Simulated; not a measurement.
# The band structure of Zn₂SeS

Zn₂SeS (space group P4̄m2, No. 115), a = 3.861 Å and c = 5.460 Å. The bands below were computed with LDA (a plane-wave cutoff of 420 eV and 8 × 8 × 6 k-points). Dots are the computed points. Zero is the top of the valence band.

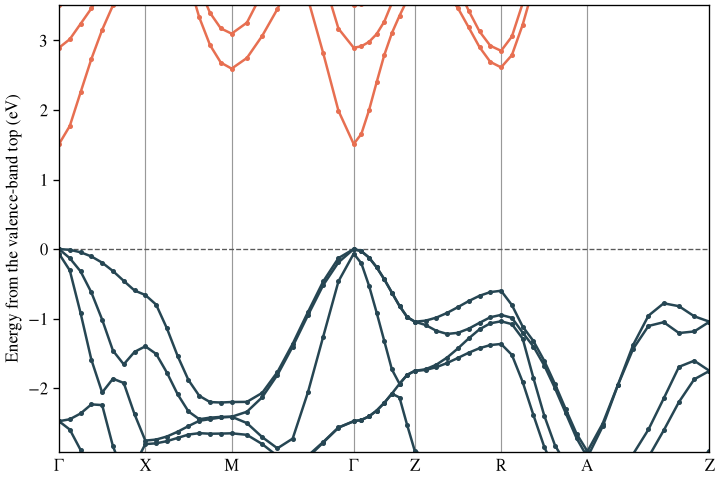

## Read from the plot

1. Where on the path does the valence band peak?
2. Where does the lowest empty state lie?
3. Is the gap on this path direct, and how large is it?

## Answers

1. At Γ.
2. At Γ.
3. Direct, 1.51 eV.

Gaps from LDA tend to fall short of measured ones, often by a third or more. The run leaves out spin–orbit coupling, which splits some of these bands by up to a few tenths of an eV. The structure is taken as given: this run doesn't tell whether it is the form that the compound takes at room conditions.

Measured cost of the runs behind these results (LDA+D4, Zn2SeS, 4 atoms, k-mesh 8×8×6, cutoff 420 eV), all on 2 threads of AMD EPYC 9R45 (Zen 5), shared host:

| run | dense mesh | wall time |
| --- | --- | --- |
| SCF | – | 2.7 s |
| SCF, dense-mesh levels and bands, from a saved state | 16×16×12 | 12 s |
